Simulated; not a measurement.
# How the lattice of LiH takes up heat

LiH (space group Fm3̄m, No. 225); a = 3.909 Å. The phonons behind the curve were computed with LDA from displaced atoms in supercells that cover an 8 × 8 × 8 mesh of wavevectors (a plane-wave cutoff of 420 eV and 8 × 8 × 8 k-points for the unit cell), at the computed lattice constants.

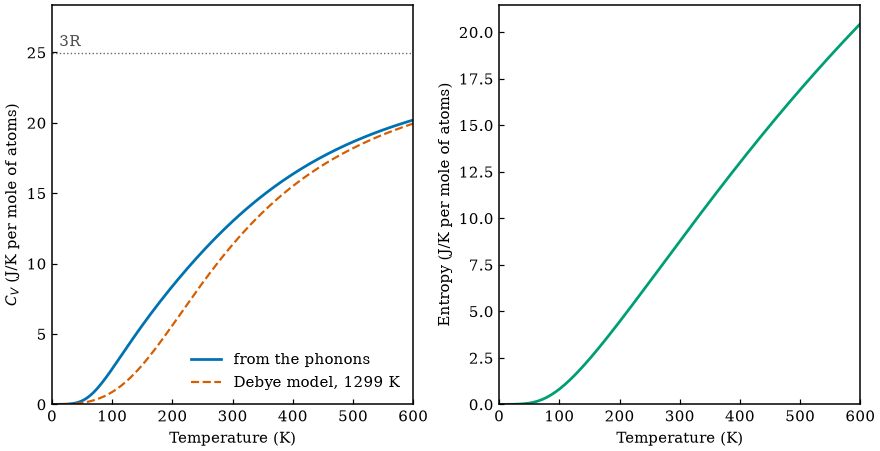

At 300 K the heat capacity is 13.0 J/K per mole of atoms, 52 % of the classical 3R = 24.9. Half of 3R is reached at 287 K. The highest phonon frequency is 1107 cm⁻¹, which corresponds to 1592 K: far below that temperature the stiffest modes are hardly excited. The dashed line is a Debye model with 1299 K, taken from the second moment of the spectrum. It departs most near 172 K, where it is 2.9 J/K lower than the sum over the computed modes. The vibrational entropy at 300 K is 8.7 J/K per mole of atoms. The calculation is harmonic and at constant volume, so a measured heat capacity at constant pressure lies somewhat higher at high temperature.

Measured cost: 11 min on 8 threads of Arm Neoverse V1, shared host (finite-displacement phonons and thermal conductivity, LDA, LiH, 2 atoms in the unit cell, k-mesh 8×8×8, cutoff 420 eV, q-mesh 8×8×8, third-order supercell 4×4×4, dense mesh 27×27×27).
